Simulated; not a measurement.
# Br2H4N2Ti: single points with varied inputs, part 2 of 2

Gaussian basis; the settings change from run to run.

## (6) PBE0/def2-mTZVP

Options: multiplicity 3, density fitting with def2-universal-jkfit, finite nuclei.

File in.yaml:

```yaml
crystal:
  periodic: [false, false, false]
  atoms:
    - {symbol: N, position_ang: [-0.895827, 0.929602, -0.883674]}
    - {symbol: Ti, position_ang: [0.407831, -0.271069, -0.342202]}
    - {symbol: N, position_ang: [0.191678, -0.453794, 1.484144]}
    - {symbol: Br, position_ang: [0.041663, -2.351652, -1.409595]}
    - {symbol: Br, position_ang: [2.543339, 0.633726, -0.814889]}
    - {symbol: H, position_ang: [-1.577224, 1.383109, -0.293521]}
    - {symbol: H, position_ang: [-1.005210, 1.214085, -1.849132]}
    - {symbol: H, position_ang: [0.720424, 0.066950, 2.171777]}
    - {symbol: H, position_ang: [-0.338073, -1.197357, 1.920094]}
basis:
  gaussian: {orbitals: def2-mTZVP, fitting: {mean_field: def2-universal-jkfit}, nuclear_model: gaussian}
magnetization: {spin_polarized: true, initial_magnetization: 2}
hamiltonian: {xc: {name: PBE0}}
```

On the command line:

```
> dft run in.yaml --threads 4 --pin off --events-out ev --progress --plain --max-ram 11315MiB
```

The program printed:

```text
Functional definition: PBE0
  name "PBE0"
  cite "Adamo & Barone, J. Chem. Phys. 110, 6158 (1999) doi:10.1063/1.478522"
  cite "Perdew, Burke & Ernzerhof, Phys. Rev. Lett. 77, 3865 (1996) doi:10.1103/PhysRevLett.77.3865"
  parent pbe
  parameter a = 0.25
  parameter kappa = 0.804
  parameter beta = 0.06672455060314922
  exchange = (1 - a)*pbe_x(kappa = kappa, mu = beta*pi^2/3) + a*exact_x
  correlation = pbe_c(beta = beta)
1022 factors; integrals over basis functions are off by at most 4.0e-1 eV
mean field evaluation 1: about -166213.0697 eV, gradient 6.4e1 eV
mean field evaluation 2: about -166166.8506 eV, gradient 1.1e2 eV
mean field evaluation 4: about -166228.8102 eV, gradient 1.6e1 eV
mean field evaluation 8: about -166230.2184 eV, gradient 2.1e0 eV
mean field evaluation 16: about -166230.2811 eV, gradient 8.5e-2 eV
mean field evaluation 32: about -166230.2853 eV, gradient 1.6e-2 eV
mean field evaluation 64: about -166230.2035 eV, gradient 1.4e0 eV
mean field -166230.28532583 eV, -6108.8503107899 hartree, gradient 7.3e-6 eV, S^2 2.011658; 7 other end points of the search recorded, 0 dependent functions left out
reference -166230.28535867 eV, -6108.8503119967 hartree; 56, 54 occupied and 99, 101 virtual orbitals, 1022 factors
Total energy: -166230.28535867 eV, -6108.8503119967 hartree
```

Wall time 31 s (4 threads of Arm Neoverse V1, shared host); peak memory 0.83 GiB.

⟨S²⟩ 2.012.

## (7) RPBE/def2-SVPD

Set apart from the defaults: multiplicity 3, atoms shaken by 0.15 Å, D3(BJ) with three-body dispersion, high accuracy.

File in.yaml:

```yaml
crystal:
  periodic: [false, false, false]
  atoms:
    - {symbol: N, position_ang: [-0.829246, 0.751283, -0.867172]}
    - {symbol: Ti, position_ang: [0.350147, -0.430845, -0.186922]}
    - {symbol: N, position_ang: [0.282745, -0.310294, 1.539103]}
    - {symbol: Br, position_ang: [-0.078920, -2.270110, -1.524262]}
    - {symbol: Br, position_ang: [2.563116, 0.723339, -0.942010]}
    - {symbol: H, position_ang: [-1.319235, 1.471447, 0.119548]}
    - {symbol: H, position_ang: [-1.187858, 1.004862, -2.258982]}
    - {symbol: H, position_ang: [0.717741, 0.371598, 1.970367]}
    - {symbol: H, position_ang: [-0.628584, -0.852501, 1.806705]}
basis:
  gaussian: {orbitals: def2-SVPD}
magnetization: {spin_polarized: true, initial_magnetization: 2}
hamiltonian: {xc: {name: RPBE}, dispersion: d3bjatm}
accuracy: high
```

Same command.

The program printed:

```text
Functional definition: RPBE
  name "RPBE"
  cite "Hammer, Hansen & Nørskov, Phys. Rev. B 59, 7413 (1999) doi:10.1103/PhysRevB.59.7413"
  cite "Perdew, Burke & Ernzerhof, Phys. Rev. Lett. 77, 3865 (1996) doi:10.1103/PhysRevLett.77.3865"
  parameter kappa = 0.804
  parameter beta = 0.06672455060314922
  exchange = rpbe_x(kappa = kappa, mu = beta*pi^2/3)
  correlation = pbe_c(beta = beta)
3881 factors; integrals over basis functions are off by at most 5.7e-9 eV
mean field evaluation 1: about -166196.4985 eV, gradient 7.0e1 eV
mean field evaluation 2: about -165839.8501 eV, gradient 1.8e2 eV
mean field evaluation 4: about -166213.7571 eV, gradient 3.0e1 eV
mean field evaluation 8: about -166220.2120 eV, gradient 6.6e0 eV
mean field evaluation 16: about -166220.4730 eV, gradient 6.3e-2 eV
mean field evaluation 32: about -166220.4730 eV, gradient 2.1e-6 eV
mean field evaluation 64: about -166216.4493 eV, gradient 1.7e1 eV
mean field evaluation 96: about -166218.8017 eV, gradient 1.9e0 eV
mean field -166220.47302509 eV, -6108.4897153887 hartree, gradient 2.3e-8 eV, S^2 2.011141; 8 other end points of the search recorded, 0 dependent functions left out
reference -166220.47303117 eV, -6108.4897156121 hartree; 56, 54 occupied and 132, 134 virtual orbitals, 3881 factors
Total energy: -166222.49443723 eV, -6108.5640009149 hartree
```

Run time: 36 s. Hardware: 4 threads of Arm Neoverse V1, shared host; peak memory 1.3 GiB.

⟨S²⟩ 2.011.

## (8) PBEsol/def2-mTZVP

File in.yaml:

```yaml
crystal:
  periodic: [false, false, false]
  atoms:
    - {symbol: N, position_ang: [-0.895827, 0.929602, -0.883674]}
    - {symbol: Ti, position_ang: [0.407831, -0.271069, -0.342202]}
    - {symbol: N, position_ang: [0.191678, -0.453794, 1.484144]}
    - {symbol: Br, position_ang: [0.041663, -2.351652, -1.409595]}
    - {symbol: Br, position_ang: [2.543339, 0.633726, -0.814889]}
    - {symbol: H, position_ang: [-1.577224, 1.383109, -0.293521]}
    - {symbol: H, position_ang: [-1.005210, 1.214085, -1.849132]}
    - {symbol: H, position_ang: [0.720424, 0.066950, 2.171777]}
    - {symbol: H, position_ang: [-0.338073, -1.197357, 1.920094]}
basis:
  gaussian: {orbitals: def2-mTZVP}
hamiltonian: {xc: {name: PBEsol}}
output: {forces: true}
```

Same command.

The program printed:

```text
Functional definition: PBEsol
  name "PBEsol"
  cite "Perdew et al., Phys. Rev. Lett. 100, 136406 (2008) doi:10.1103/PhysRevLett.100.136406"
  cite "Perdew, Burke & Ernzerhof, Phys. Rev. Lett. 77, 3865 (1996) doi:10.1103/PhysRevLett.77.3865"
  parent pbesol
  exchange = pbesol_x
  correlation = pbesol_c
1526 factors; their error is unknown
mean field evaluation 1: about -166078.5017 eV, gradient 1.1e2 eV
mean field evaluation 2: about -165925.6465 eV, gradient 2.4e2 eV
mean field evaluation 4: about -166057.1482 eV, gradient 1.7e2 eV
mean field evaluation 8: about -166101.2882 eV, gradient 1.9e-1 eV
mean field -166101.28835195 eV, -6104.1097594371 hartree, gradient 2.1e-5 eV, S^2 0.000000; 0 other end points of the search recorded, 0 dependent functions left out
the calculation of the forces begins
reference -166101.28839697 eV, -6104.1097610917 hartree; 55, 55 occupied and 100, 100 virtual orbitals, 1526 factors
Total energy: -166101.28839697 eV, -6104.1097610917 hartree
Atom 0 at    -0.895827     0.929602    -0.883674 Å, force     0.206248    -0.199233     0.130722 eV/Å
Atom 1 at     0.407831    -0.271069    -0.342202 Å, force     0.313605    -0.220310    -0.208723 eV/Å
Atom 2 at     0.191678    -0.453794     1.484144 Å, force    -0.081236     0.132533    -0.323434 eV/Å
Atom 3 at     0.041663    -2.351652    -1.409595 Å, force    -0.023635    -0.056873    -0.034102 eV/Å
Atom 4 at     2.543339     0.633726    -0.814889 Å, force     0.056316     0.038624    -0.014872 eV/Å
Atom 5 at    -1.577224     1.383109    -0.293521 Å, force    -0.414405     0.277374     0.350798 eV/Å
Atom 6 at    -1.005210     1.214085    -1.849132 Å, force    -0.068384     0.171793    -0.573920 eV/Å
Atom 7 at     0.720424     0.066950     2.171777 Å, force     0.319602     0.302884     0.411357 eV/Å
Atom 8 at    -0.338073    -1.197357     1.920094 Å, force    -0.308112    -0.446792     0.262174 eV/Å
Dipole moment:    -0.505798     0.327614     0.483511 e Å
```

It took 2.8 s on 4 threads of Arm Neoverse V1, shared host.

Largest force 0.610 eV/Å, dipole 3.71 D.

## (9) wB97X-V/cc-pVTZ-DK

Set apart from the defaults: charge -1, multiplicity 2, atoms shaken by 0.03 Å, the search for lower states set to light.

File in.yaml:

```yaml
crystal:
  periodic: [false, false, false]
  atoms:
    - {symbol: N, position_ang: [-0.882726, 0.910389, -0.866528]}
    - {symbol: Ti, position_ang: [0.373508, -0.292796, -0.317005]}
    - {symbol: N, position_ang: [0.212062, -0.444176, 1.458791]}
    - {symbol: Br, position_ang: [0.018293, -2.322865, -1.373539]}
    - {symbol: Br, position_ang: [2.516697, 0.582276, -0.831389]}
    - {symbol: H, position_ang: [-1.562086, 1.355380, -0.294350]}
    - {symbol: H, position_ang: [-0.980763, 1.227167, -1.798836]}
    - {symbol: H, position_ang: [0.673302, 0.091179, 2.171540]}
    - {symbol: H, position_ang: [-0.331754, -1.207895, 1.895379]}
basis:
  gaussian: {orbitals: cc-pVTZ-DK}
total_charge: -1
magnetization: {spin_polarized: true, initial_magnetization: 1}
hamiltonian: {xc: {name: wB97X-V}}
scf: {lower_state_search: light}
```

Launched as before.

The program printed:

```text
Functional definition: wB97X-V
  name "wB97X-V"
  cite "Mardirossian & Head-Gordon, Phys. Chem. Chem. Phys. 16, 9904 (2014) doi:10.1039/C3CP54374A"
  cite "Becke, J. Chem. Phys. 107, 8554 (1997) doi:10.1063/1.475007"
  cite "Vydrov & Van Voorhis, J. Chem. Phys. 133, 244103 (2010) doi:10.1063/1.3521275"
  parameter omega = 0.3/bohr
  parameter cx = 0.167
  parameter cx1 = 0.603
  parameter cx2 = 1.194
  parameter css0 = 0.556
  parameter css1 = -0.257
  parameter cos0 = 1.219
  parameter cos1 = -1.850
  parameter b = 6.0
  parameter c = 0.01
  exchange = spin_sum(e_x_unif_sr(omega)*poly(b97_u_x, 1 - cx, cx1, cx2)) + cx*exact_x_sr(omega) + exact_x_lr(omega)
  correlation = spin_sum(e_c_pw_same_spin*poly(b97_u_same, css0, css1))
      + integral(e_c_pw_opposite_spin*poly(b97_u_opposite, cos0, cos1)) + vv10(b, c)
1931 factors; their error is unknown
331 factors; integrals over basis functions are off by at most 2.9e-5 eV
mean field evaluation 1: about -168107.6969 eV, gradient 3.9e1 eV
mean field evaluation 2: about -168106.5976 eV, gradient 4.4e1 eV
mean field evaluation 4: about -168113.5138 eV, gradient 2.8e0 eV
mean field evaluation 8: about -168113.5622 eV, gradient 1.5e-1 eV
mean field evaluation 16: about -168114.0571 eV, gradient 1.8e-2 eV
mean field evaluation 32: about -168114.0573 eV, gradient 5.7e-6 eV
mean field -168114.05731225 eV, -6178.0776544245 hartree, gradient 5.7e-6 eV, S^2 0.752261; 6 other end points of the search recorded, 0 dependent functions left out
reference -168114.05730893 eV, -6178.0776543025 hartree; 56, 55 occupied and 214, 215 virtual orbitals, 1931 factors
Total energy: -168114.05730893 eV, -6178.0776543025 hartree
Relativity: scalar
```

Wall time 2.5 min (4 threads of Arm Neoverse V1, shared host); peak memory 3.1 GiB.

⟨S²⟩ 0.752.

## (10) All runs side by side

```csv
level,charge,multiplicity,geometry,functions,energy (eV),time
BHLYP/aug-cc-pVDZ,0,1,relaxed,213,-167699.226,20 s
wB97X/cc-pVTZ,0,1,relaxed,270,-166263.425,19 s
B2GP-PLYP/cc-pVTZ-DK,0,1,shaken,270,-168081.933,44 s
PBE-QIDH/def2-TZVP,0,1,relaxed,227,-166214.057,17 s
PBE0/def2-mTZVP,0,3,relaxed,155,-166230.285,31 s
RPBE/def2-SVPD,0,3,shaken,188,-166222.494,36 s
PBEsol/def2-mTZVP,0,1,relaxed,155,-166101.288,2.8 s
wB97X-V/cc-pVTZ-DK,-1,2,shaken,270,-168114.057,2.5 min
```

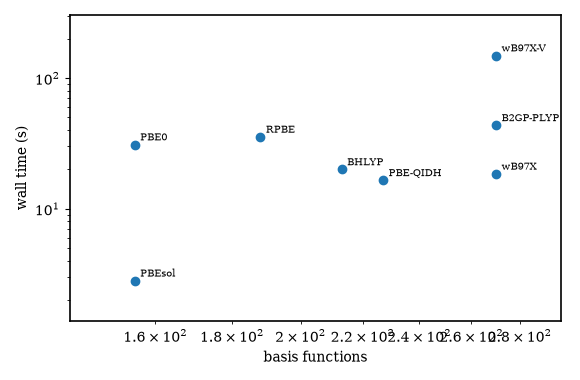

Wall time against the number of basis functions (shared host).

## (11) Summary of results

The summary covers parts 1 to 2.

| quantity | value |
| --- | --- |
| runs | 8 |
| quickest | PBEsol/def2-mTZVP, 2.8 s |
| slowest | wB97X-V/cc-pVTZ-DK, 2.5 min |
| spread of total energies, same state and geometry | 1597.9 eV |
| dipole, same state and geometry | 3.62 to 3.75 D |

Run time spans a factor of 53, from PBEsol/def2-mTZVP to wB97X-V/cc-pVTZ-DK. The jobs differ in tasks and options as well as level. The totals spread over 1598 eV; they can't be compared across methods or bases. Some of these runs are scalar-relativistic and others not, which shifts the totals of all-electron atoms past neon by several eV an atom and more; core potentials, where a basis has them, take the core out of the total altogether. At the PBE0-D4/def2-TZVP geometry and in the same state, the sound runs without point charges leave forces up to 0.61 eV/Å (PBEsol/def2-mTZVP), against 47.2 eV/Å where the atoms were moved. At that geometry and state the dipole changes by 3 % between the lowest and highest value.
